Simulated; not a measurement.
Run report: Zr₂N, geometry relaxation (part 1 of 2)

- system: Zr₂N (Pnnm, 6 atoms in the cell)
- method: DFT r2SCAN, scalar-relativistic, plane waves, PAW, no spin polarisation

The structure derives from a Materials Project entry. It belongs to a series of runs on one base structure; here: uniaxial strain along a, b, c and atoms relaxed: -2.0 %. Figures and captions count atoms from 1; the log counts them from 0 in places.

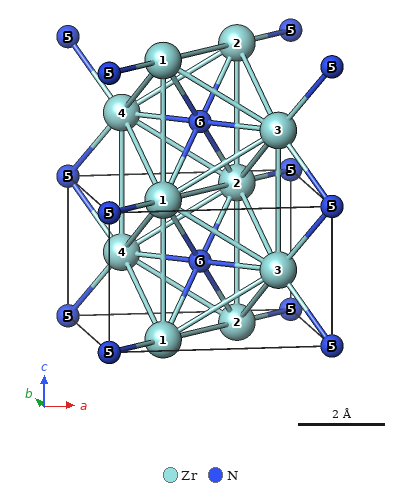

Fig. 1: The structure as given in the input (ball-and-stick view of the cell of the calculation, repeated 1 × 1 × 2, seen slightly off an axis; atoms are numbered from 1 in the order of the input). Near neighbours in the crystal (not all of them lie inside the picture): Zr has 3 N at 2.26 to 2.27 Å and 11 Zr at 3.09 to 3.32 Å; N has 6 Zr at 2.26 to 2.27 Å.

### Input file
```yaml
crystal:
  lattice:
    - [5.3087114055, 0.0, 0.0]
    - [0.0, 5.4441377168, 0.0]
    - [0.0, 0.0, 3.3169467011]
  atoms:
    - { symbol: Zr, position: [0.2965720821, 0.2965720821, 0.0] }
    - { symbol: Zr, position: [0.7034279179, 0.7034279179, 0.0] }
    - { symbol: Zr, position: [0.7965720821, 0.2034279179, 0.5] }
    - { symbol: Zr, position: [0.2034279179, 0.7965720821, 0.5] }
    - { symbol: "N", position: [0.0, 0.0, 0.0] }
    - { symbol: "N", position: [0.5, 0.5, 0.5] }
basis:
  ecutwfc: 500
kpoints:
  mp_grid: { grid: [8, 8, 12] }
hamiltonian:
  xc: r2scan
scf:
  occupations: { method: gaussian, width: 0.1 }
output:
  forces: true
  stress: true
  eigenvalues: true
relax:
  adjacent_minimum: "off"
  f_tol: 0.008
  max_steps: 40
  cell: { stress_tol: 0.015, fix: [a, angles] }
```

Hardware: 1 thread of Arm Neoverse V2, 24 GiB of memory available, shared host.

Command:
```bash
dft run input.yaml --threads 1 --pin off --max-ram 2560MiB --backend cpu --events-out ev --progress --plain --runs-dir out
```

### The program's output
```
Engine: dft, aarch64-unknown-linux-gnu
Pseudopotentials: kind: paw
Pseudopotential: Zr, paw, valence charge 12, recommended cutoff 500 eV (meta_gga), Zr.paw
Pseudopotential: N, paw, valence charge 5, recommended cutoff 500 eV (meta_gga), N.paw
Functional definition: r2SCAN
  parameter k0 = 0.174
  parameter k1 = 0.065
  parameter a1 = 4.9479
  exchange = r2scan_x(k0 = k0, k1 = k1, a1 = a1)
  correlation = r2scan_c
Crystal: 6 atoms, lattice volume = 95.864 Å³
Basis set: ecut = 500 eV, 2437 PW (Γ), exchange–correlation on 160×160×100 points (64 copies of the dense FFT grid, shifted against one another)
Bands: 35, of which v1, the nominal top of the filled ones, is band 29 counted from 1 (28 counted from 0)
Symmetry: 8 space group operations
Space group: Pnnm (ITA 58), of the structure as read, at distance tolerance 4.6e-5 Å
k-points: 175 of 768
Non-local potential: Zr, projectors of the file, l = 0: 3, l = 1: 2, l = 2: 2, l = 3: 2
Non-local potential: N, projectors of the file, l = 0: 2, l = 1: 2, l = 2: 1
PAW form: soft (Blöchl's): semilocal exchange-correlation on the pseudo side does not see the compensation charge
PAW frozen core: Zr, regenerated for the run's functional (the file was generated under x = pbe(κ = 0.804, μ = 0.2195149727645171), c = pbe(β = 0.06672455060314922))
PAW frozen core: N, regenerated for the run's functional (the file was generated under x = pbe(κ = 0.804, μ = 0.2195149727645171), c = pbe(β = 0.06672455060314922))
PAW one-centre angular grid: Zr, 590 points (default); XC on 160 Gauss nodes
PAW one-centre angular grid: N, 302 points (default); XC on 160 Gauss nodes
Initial density: superposition of atomic densities (neutral atoms: chi_scale 0, normalization atom), corrected by the library's trained network
Initial wavefunctions: pseudopotential atomic-orbital guess
Functional: x = r2scan, c = r2scan; τ floored in thin density (d = 2e-4 eV/Å³)
SCF iter   1: F=—  HF=-17557.851778 eV  |F-HF|=—  |Δ(HF+E_count)|=         —  Δρ=1.57e-2  dr2=3.03e-1  dr2_τ=2.81e-1  ethr=1.77e-3  ⟨swp⟩=4.9  Hψ=24764  notcnv=0  defer=2
preconditioner: auto → Kerker (q_TF=auto, 2.509 Å⁻¹)  [metal: Δε(μ)=0.021 eV  Ē_g=7.298 eV  σ=0.100 eV  W_gap=0.12  n_scr=22 (ndim 8)  ℏωp=19.3 eV  f_vac=0.000  D(μ)=2.55/eV (n_scr^D=10)]
SCF iter   2: F=—  HF=-17558.027568 eV  |F-HF|=—  |Δ(HF+E_count)|=   1.76e-1  Δρ=7.88e-3  dr2=5.69e-2  dr2_τ=5.09e-3  ethr=5.22e-4  ⟨swp⟩=2.0  Hψ=10653  notcnv=0  defer=199
SCF iter   3: F=—  HF=-17558.027522 eV  |F-HF|=—  |Δ(HF+E_count)|=   4.59e-5  Δρ=2.90e-3  dr2=6.08e-3  dr2_τ=3.81e-4  ethr=9.82e-5  ⟨swp⟩=2.1  Hψ=8106  notcnv=0  defer=199
SCF iter   4: F=—  HF=-17558.028832 eV  |F-HF|=—  |Δ(HF+E_count)|=   1.31e-3  Δρ=8.33e-4  dr2=7.66e-4  dr2_τ=4.92e-5  ethr=1.05e-5  ⟨swp⟩=2.2  Hψ=8523  notcnv=0  defer=199
SCF iter   5: F=—  HF=-17558.028910 eV  |F-HF|=—  |Δ(HF+E_count)|=   7.76e-5  Δρ=3.54e-4  dr2=1.80e-4  dr2_τ=1.02e-5  ethr=1.32e-6  ⟨swp⟩=2.0  Hψ=8217  notcnv=0  defer=199
SCF iter   6: F=—  HF=-17558.028874 eV  |F-HF|=—  |Δ(HF+E_count)|=   3.54e-5  Δρ=6.59e-5  dr2=7.77e-6  dr2_τ=5.01e-8  ethr=3.10e-7  ⟨swp⟩=2.0  Hψ=7672  notcnv=0  defer=199
SCF iter   7: F=—  HF=-17558.028872 eV  |F-HF|=—  |Δ(HF+E_count)|=   2.32e-6  Δρ=1.82e-5  dr2=4.75e-7  dr2_τ=1.39e-8  ethr=1.34e-8  ⟨swp⟩=2.0  Hψ=9136  notcnv=0  defer=199
SCF iter   8: F=-17558.028872 eV  HF=-17558.028872 eV  |F-HF|=7.24e-10  |Δ(HF+E_count)|=   4.53e-8  Δρ=1.44e-6  dr2=1.70e-9  dr2_τ=2.48e-10  ethr=1.72e-10  ⟨swp⟩=10.2  Hψ=24124  notcnv=0
SCF 1 converged in 8 iterations: F = -17558.028872 eV  dr2 = 1.70e-9
  greatest PAW one-centre occupation: 0.990 electrons in one spin orbital (limit 2), on the Zr atom at site 1 (counted from 0), in its partial waves of l = 1
relax step   1: F+E_penalty+E_count = -17558.02887188 eV  Δ(F+E_penalty+E_count) = +0.000e0 eV  max|allowed force component| = 1.000e-1 eV/Å  Δτ_max = 0.0000 Å  P = +1.852 GPa  Ω = 95.864 Å³  fix = [a, alpha, beta, gamma]  reactions: a +5.162 GPa  (8 SCF iters, dr2 threshold 1.00e-7 eV, accepted)
Crystal: 6 atoms, lattice volume = 96.002 Å³
Basis set: ecut = 500 eV, 2431 PW (Γ), exchange–correlation on 160×160×100 points (64 copies of the dense FFT grid, shifted against one another)
Initial density: handed on by an earlier stage of this run
Initial wavefunctions: those handed on with the density
iter 1 solved again at ethr=7.54e-6 eV; its pass at ethr=3.10e-3 eV (dr2=4.37e-3 eV) is discarded
SCF iter   1: F=—  HF=-17557.732240 eV  |F-HF|=—  |Δ(HF+E_count)|=         —  Δρ=3.25e-3  dr2=4.36e-3  dr2_τ=6.02e-1  ethr=7.54e-6  ⟨swp⟩=2.0  Hψ=33524  notcnv=0
preconditioner: auto → Kerker (q_TF=auto, 2.509 Å⁻¹)  [metal: Δε(μ)=0.003 eV  Ē_g=7.117 eV  σ=0.100 eV  W_gap=0.02  n_scr=22 (ndim 8)  ℏωp=19.3 eV  f_vac=0.000  D(μ)=2.37/eV (n_scr^D=10)]
SCF iter   2: F=—  HF=-17558.040052 eV  |F-HF|=—  |Δ(HF+E_count)|=   3.08e-1  Δρ=2.19e-3  dr2=2.20e-3  dr2_τ=2.29e-4  ethr=7.52e-6  ⟨swp⟩=3.0  Hψ=12714  notcnv=0
SCF iter   3: F=—  HF=-17558.041259 eV  |F-HF|=—  |Δ(HF+E_count)|=   1.21e-3  Δρ=9.72e-4  dr2=6.18e-4  dr2_τ=4.22e-5  ethr=3.80e-6  ⟨swp⟩=2.7  Hψ=9433  notcnv=0
SCF iter   4: F=—  HF=-17558.041606 eV  |F-HF|=—  |Δ(HF+E_count)|=   3.47e-4  Δρ=2.71e-4  dr2=7.49e-5  dr2_τ=1.35e-5  ethr=1.07e-6  ⟨swp⟩=2.8  Hψ=10971  notcnv=0
SCF iter   5: F=—  HF=-17558.041601 eV  |F-HF|=—  |Δ(HF+E_count)|=   4.45e-6  Δρ=9.59e-5  dr2=5.52e-6  dr2_τ=8.11e-7  ethr=1.29e-7  ⟨swp⟩=2.0  Hψ=8154  notcnv=0
SCF iter   6: F=-17558.041602 eV  HF=-17558.041602 eV  |F-HF|=5.68e-8  |Δ(HF+E_count)|=   1.11e-6  Δρ=1.23e-5  dr2=1.10e-7  dr2_τ=6.93e-9  ethr=1.03e-9  ⟨swp⟩=4.2  Hψ=27458  notcnv=0
SCF 2 converged in 6 iterations: F = -17558.041602 eV  dr2 = 1.10e-7
relax step   2: F+E_penalty+E_count = -17558.04160248 eV  Δ(F+E_penalty+E_count) = -1.273e-2 eV  max|allowed force component| = 1.272e-1 eV/Å  Δτ_max = 0.0504 Å  P = +1.450 GPa  Ω = 96.002 Å³  energy of the carried Pulay correction = -8.840e-5 eV  fix = [a, alpha, beta, gamma]  reactions: a +3.343 GPa  (6 SCF iters, dr2 threshold 6.00e-7 eV, accepted)
Crystal: 6 atoms, lattice volume = 96.469 Å³
iter 1 solved again at ethr=8.37e-6 eV; its pass at ethr=3.10e-3 eV (dr2=4.85e-3 eV) is discarded
SCF iter   1: F=—  HF=-17557.691527 eV  |F-HF|=—  |Δ(HF+E_count)|=         —  Δρ=3.47e-3  dr2=4.94e-3  dr2_τ=7.20e-1  ethr=8.37e-6  ⟨swp⟩=2.6  Hψ=33725  notcnv=0
preconditioner: auto → Kerker (q_TF=auto, 2.506 Å⁻¹)  [metal: Δε(μ)=0.002 eV  Ē_g=7.082 eV  σ=0.100 eV  W_gap=0.01  n_scr=22 (ndim 8)  ℏωp=19.3 eV  f_vac=0.000  D(μ)=2.51/eV (n_scr^D=10)]
SCF iter   2: F=—  HF=-17558.048811 eV  |F-HF|=—  |Δ(HF+E_count)|=   3.57e-1  Δρ=2.39e-3  dr2=2.75e-3  dr2_τ=2.62e-4  ethr=8.37e-6  ⟨swp⟩=3.0  Hψ=12711  notcnv=0
SCF iter   3: F=—  HF=-17558.050229 eV  |F-HF|=—  |Δ(HF+E_count)|=   1.42e-3  Δρ=1.02e-3  dr2=6.93e-4  dr2_τ=5.38e-5  ethr=4.73e-6  ⟨swp⟩=2.5  Hψ=9234  notcnv=0
SCF iter   4: F=—  HF=-17558.050620 eV  |F-HF|=—  |Δ(HF+E_count)|=   3.91e-4  Δρ=4.44e-4  dr2=2.01e-4  dr2_τ=3.20e-5  ethr=1.19e-6  ⟨swp⟩=2.2  Hψ=8975  notcnv=0
SCF iter   5: F=—  HF=-17558.050616 eV  |F-HF|=—  |Δ(HF+E_count)|=   3.53e-6  Δρ=1.02e-4  dr2=7.04e-6  dr2_τ=6.61e-7  ethr=3.47e-7  ⟨swp⟩=2.0  Hψ=8199  notcnv=0
SCF iter   6: F=-17558.050618 eV  HF=-17558.050618 eV  |F-HF|=6.32e-8  |Δ(HF+E_count)|=   2.31e-6  Δρ=1.23e-5  dr2=9.90e-8  dr2_τ=7.63e-9  ethr=1.03e-9  ⟨swp⟩=4.3  Hψ=29575  notcnv=0
the search or the solves at the SCF's close seem to have found levels that the self-consistency loop had missed (the run counts 1). By its estimate they hold under 1e-12 electrons; where the run keeps them, the occupations were computed again with them
SCF 3 converged in 6 iterations: F = -17558.050618 eV  dr2 = 9.90e-8
relax step   3: F+E_penalty+E_count = -17558.05061846 eV  Δ(F+E_penalty+E_count) = -9.016e-3 eV  max|allowed force component| = 7.003e-2 eV/Å  Δτ_max = 0.0550 Å  P = +0.372 GPa  Ω = 96.469 Å³  energy of the carried Pulay correction = -3.882e-4 eV  fix = [a, alpha, beta, gamma]  reactions: a +1.488 GPa  (6 SCF iters, dr2 threshold 6.00e-7 eV, accepted)
Crystal: 6 atoms, lattice volume = 96.496 Å³
iter 1 solved again at ethr=5.15e-7 eV; its pass at ethr=3.10e-3 eV (dr2=2.99e-4 eV) is discarded
SCF iter   1: F=—  HF=-17558.047515 eV  |F-HF|=—  |Δ(HF+E_count)|=         —  Δρ=7.20e-4  dr2=2.92e-4  dr2_τ=8.76e-3  ethr=5.15e-7  ⟨swp⟩=2.1  Hψ=30204  notcnv=0
preconditioner: auto → Kerker (q_TF=auto, 2.506 Å⁻¹)  [metal: Δε(μ)=0.024 eV  Ē_g=7.085 eV  σ=0.100 eV  W_gap=0.14  n_scr=22 (ndim 8)  ℏωp=19.3 eV  f_vac=0.000  D(μ)=2.50/eV (n_scr^D=10)]
SCF iter   2: F=—  HF=-17558.052028 eV  |F-HF|=—  |Δ(HF+E_count)|=   4.51e-3  Δρ=4.29e-4  dr2=9.50e-5  dr2_τ=3.13e-6  ethr=5.04e-7  ⟨swp⟩=2.0  Hψ=11218  notcnv=0
SCF iter   3: F=—  HF=-17558.052022 eV  |F-HF|=—  |Δ(HF+E_count)|=   5.49e-6  Δρ=7.60e-5  dr2=7.36e-6  dr2_τ=5.46e-7  ethr=1.64e-7  ⟨swp⟩=3.0  Hψ=10644  notcnv=0
SCF iter   4: F=—  HF=-17558.052023 eV  |F-HF|=—  |Δ(HF+E_count)|=   3.78e-7  Δρ=4.55e-5  dr2=1.38e-6  dr2_τ=7.98e-8  ethr=1.27e-8  ⟨swp⟩=2.5  Hψ=7945  notcnv=0
SCF iter   5: F=-17558.052023 eV  HF=-17558.052023 eV  |F-HF|=2.17e-8  |Δ(HF+E_count)|=   3.96e-7  Δρ=8.19e-6  dr2=7.56e-8  dr2_τ=1.01e-8  ethr=6.35e-10  ⟨swp⟩=5.6  Hψ=26066  notcnv=0
SCF 4 converged in 5 iterations: F = -17558.052023 eV  dr2 = 7.56e-8
  greatest PAW one-centre occupation: 0.990 electrons in one spin orbital (limit 2), on the Zr atom at site 3 (counted from 0), in its partial waves of l = 1
relax step   4: F+E_penalty+E_count = -17558.05202310 eV  Δ(F+E_penalty+E_count) = -1.405e-3 eV  max|allowed force component| = 2.679e-2 eV/Å  Δτ_max = 0.0059 Å  P = +0.375 GPa  Ω = 96.496 Å³  energy of the carried Pulay correction = -4.056e-4 eV  fix = [a, alpha, beta, gamma]  reactions: a +1.440 GPa  (5 SCF iters, dr2 threshold 3.68e-7 eV, accepted)
Crystal: 6 atoms, lattice volume = 96.444 Å³
iter 1 solved again at ethr=1.53e-7 eV; its pass at ethr=3.10e-3 eV (dr2=8.85e-5 eV) is discarded
SCF iter   1: F=—  HF=-17558.051060 eV  |F-HF|=—  |Δ(HF+E_count)|=         —  Δρ=3.67e-4  dr2=8.34e-5  dr2_τ=2.45e-3  ethr=1.53e-7  ⟨swp⟩=2.0  Hψ=28090  notcnv=0
preconditioner: auto → Kerker (q_TF=auto, 2.507 Å⁻¹)  [metal: Δε(μ)=0.025 eV  Ē_g=7.089 eV  σ=0.100 eV  W_gap=0.14  n_scr=22 (ndim 8)  ℏωp=19.3 eV  f_vac=0.000  D(μ)=2.49/eV (n_scr^D=10)]
SCF iter   2: F=—  HF=-17558.052283 eV  |F-HF|=—  |Δ(HF+E_count)|=   1.22e-3  Δρ=2.16e-4  dr2=2.62e-5  dr2_τ=8.50e-7  ethr=1.44e-7  ⟨swp⟩=2.0  Hψ=11218  notcnv=0
SCF iter   3: F=—  HF=-17558.052282 eV  |F-HF|=—  |Δ(HF+E_count)|=   8.31e-7  Δρ=4.41e-5  dr2=2.26e-6  dr2_τ=1.48e-7  ethr=4.52e-8  ⟨swp⟩=2.0  Hψ=8061  notcnv=0
SCF iter   4: F=—  HF=-17558.052282 eV  |F-HF|=—  |Δ(HF+E_count)|=   5.08e-8  Δρ=2.29e-5  dr2=5.61e-7  dr2_τ=7.06e-8  ethr=3.89e-9  ⟨swp⟩=2.0  Hψ=8351  notcnv=0
SCF iter   5: F=—  HF=-17558.052282 eV  |F-HF|=—  |Δ(HF+E_count)|=   1.86e-8  Δρ=1.49e-5  dr2=1.57e-7  dr2_τ=1.58e-8  ethr=9.67e-10  ⟨swp⟩=2.0  Hψ=8300  notcnv=0
SCF iter   6: F=-17558.052282 eV  HF=-17558.052282 eV  |F-HF|=2.02e-9  |Δ(HF+E_count)|=   2.94e-8  Δρ=2.29e-6  dr2=4.19e-9  dr2_τ=3.25e-10  ethr=1.23e-10  ⟨swp⟩=4.1  Hψ=22071  notcnv=0
SCF 5 converged in 6 iterations: F = -17558.052282 eV  dr2 = 4.19e-9
relax step   5: F+E_penalty+E_count = -17558.05228209 eV  Δ(F+E_penalty+E_count) = -2.590e-4 eV  max|allowed force component| = 1.637e-3 eV/Å  Δτ_max = 0.0032 Å  P = +0.513 GPa  Ω = 96.444 Å³  energy of the carried Pulay correction = -3.719e-4 eV  fix = [a, alpha, beta, gamma]  reactions: a +1.535 GPa  (6 SCF iters, dr2 threshold 7.13e-8 eV, accepted)
Crystal: 6 atoms, lattice volume = 96.448 Å³
iter 1 solved again at ethr=1.78e-9 eV; its pass at ethr=3.10e-3 eV (dr2=1.03e-6 eV) is discarded
SCF iter   1: F=—  HF=-17558.052228 eV  |F-HF|=—  |Δ(HF+E_count)|=         —  Δρ=4.53e-5  dr2=1.02e-6  dr2_τ=9.27e-5  ethr=1.78e-9  ⟨swp⟩=3.1  Hψ=32339  notcnv=0
preconditioner: auto → Kerker (q_TF=auto, 2.507 Å⁻¹)  [metal: Δε(μ)=0.026 eV  Ē_g=7.087 eV  σ=0.100 eV  W_gap=0.14  n_scr=22 (ndim 8)  ℏωp=19.3 eV  f_vac=0.000  D(μ)=2.49/eV (n_scr^D=10)]
SCF iter   2: F=—  HF=-17558.052283 eV  |F-HF|=—  |Δ(HF+E_count)|=   5.43e-5  Δρ=2.85e-5  dr2=3.90e-7  dr2_τ=3.96e-8  ethr=1.76e-9  ⟨swp⟩=2.8  Hψ=11474  notcnv=0
SCF iter   3: F=—  HF=-17558.052283 eV  |F-HF|=—  |Δ(HF+E_count)|=   2.05e-7  Δρ=9.96e-6  dr2=7.70e-8  dr2_τ=4.13e-9  ethr=6.72e-10  ⟨swp⟩=3.0  Hψ=10418  notcnv=0
SCF iter   4: F=—  HF=-17558.052283 eV  |F-HF|=—  |Δ(HF+E_count)|=   2.91e-8  Δρ=2.73e-6  dr2=7.17e-9  dr2_τ=1.23e-9  ethr=1.33e-10  ⟨swp⟩=3.0  Hψ=11285  notcnv=0
SCF iter   5: F=-17558.052283 eV  HF=-17558.052283 eV  |F-HF|=1.02e-10  |Δ(HF+E_count)|=  1.64e-10  Δρ=1.28e-6  dr2=1.02e-9  dr2_τ=1.72e-10  ethr=4.00e-12  ⟨swp⟩=4.1  Hψ=19335  notcnv=0
SCF 6 converged in 5 iterations: F = -17558.052283 eV  dr2 = 1.02e-9
relax step   6: F+E_penalty+E_count = -17558.05228276 eV  Δ(F+E_penalty+E_count) = -6.714e-7 eV  max|allowed force component| = 7.105e-5 eV/Å  Δτ_max = 0.0006 Å  P = +0.502 GPa  Ω = 96.448 Å³  energy of the carried Pulay correction = -3.746e-4 eV  fix = [a, alpha, beta, gamma]  reactions: a +1.507 GPa  (5 SCF iters, dr2 threshold 2.32e-9 eV, accepted)
Basis set: ecut = 500 eV, 2431 PW (Γ), exchange–correlation on 160×180×100 points (64 copies of the dense FFT grid, shifted against one another)
Initial wavefunctions: pseudopotential atomic-orbital guess (no wavefunctions were taken with the density)
iter 1 solved again at ethr=1.40e-8 eV; its pass at ethr=3.10e-3 eV (dr2=8.11e-6 eV) is discarded
SCF iter   1: F=—  HF=-17558.052656 eV  |F-HF|=—  |Δ(HF+E_count)|=         —  Δρ=4.72e-5  dr2=1.70e-7  dr2_τ=1.54e-6  ethr=1.40e-8  ⟨swp⟩=3.5  Hψ=43228  notcnv=0
SCF iter   2: F=—  HF=-17558.052659 eV  |F-HF|=—  |Δ(HF+E_count)|=   3.18e-6  Δρ=2.48e-5  dr2=4.80e-8  dr2_τ=1.30e-7  ethr=2.93e-10  ⟨swp⟩=2.0  Hψ=11164  notcnv=0
SCF iter   3: F=—  HF=-17558.052660 eV  |F-HF|=—  |Δ(HF+E_count)|=   9.24e-7  Δρ=1.02e-6  dr2=3.12e-10  dr2_τ=3.65e-10  ethr=8.28e-11  ⟨swp⟩=2.0  Hψ=10434  notcnv=0
SCF iter   4: F=—  HF=-17558.052660 eV  |F-HF|=—  |Δ(HF+E_count)|=  8.84e-10  Δρ=3.24e-7  dr2=4.84e-11  dr2_τ=1.69e-11  ethr=1.00e-12  ⟨swp⟩=2.0  Hψ=11191  notcnv=0
SCF iter   5: F=—  HF=-17558.052660 eV  |F-HF|=—  |Δ(HF+E_count)|=  9.82e-11  Δρ=1.06e-7  dr2=1.51e-11  dr2_τ=1.94e-12  ethr=1.00e-12  ⟨swp⟩=1.0  Hψ=6125  notcnv=0
SCF iter   6: F=-17558.052660 eV  HF=-17558.052660 eV  |F-HF|=7.28e-12  |Δ(HF+E_count)|=  7.28e-12  Δρ=4.58e-8  dr2=1.74e-12  dr2_τ=2.47e-13  ethr=1.00e-12  ⟨swp⟩=5.9  Hψ=25507  notcnv=0
SCF 7 converged in 6 iterations: F = -17558.052660 eV  dr2 = 1.74e-12
relax step   7: F+E_penalty+E_count = -17558.05266016 eV  Δ(F+E_penalty+E_count) = -3.774e-4 eV  max|allowed force component| = 9.145e-5 eV/Å  Δτ_max = 0.0000 Å  P = +0.503 GPa  Ω = 96.448 Å³  fix = [a, alpha, beta, gamma]  reactions: a +1.508 GPa  stress off target by 3.37e-3 GPa on what of the cell is left free  SCF on the basis re-selected at this cell (its energy is not comparable with the rows above)  (6 SCF iters)
```

The r2SCAN cell relaxation behind this (6 atoms in its input) took 7.4 min of wall time on one thread of Arm Neoverse V2. The machine was shared, and the program was a development build.
